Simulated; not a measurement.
# Energy along a hop: V_F in TlF₃

An F vacancy in TlF₃ (Pnma), in a supercell of 64 atoms with charge +1. A path for an F atom between two relaxed sites was found by the nudged elastic band method with five images, the highest of which climbs to the saddle (PBEsol). Points are images; the line only guides the eye.

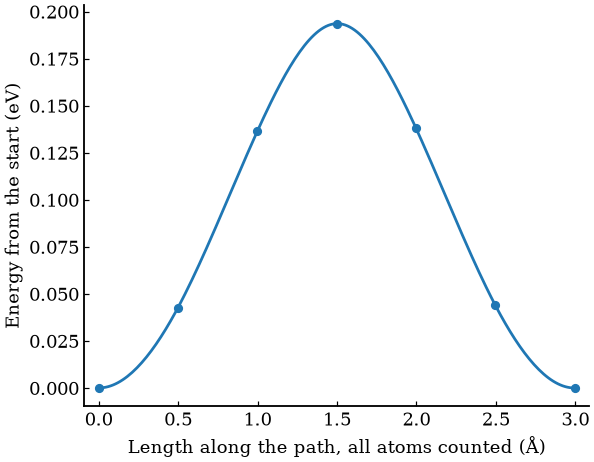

The barrier is 0.19 eV, the same both ways to within 0.01 eV. At the highest image the moving F atom is 2.13 Å from its nearest neighbour, a Tl atom, against 2.21 Å at the start. With an assumed attempt frequency of 10¹³ per second, that means about 3.6 × 10¹⁰ hops per second at 400 K. Charged cells stand in a uniform background. Whether TlF₃ takes this structure at room conditions isn't tested here.

Values given without a source come from calculations.

Run time: 4.2 min on 8 threads of Arm Neoverse V2, shared host (nudged elastic band, PBEsol, Tl16F47, 63 atoms, charge +1, k-mesh 1×1×1, cutoff 420 eV).
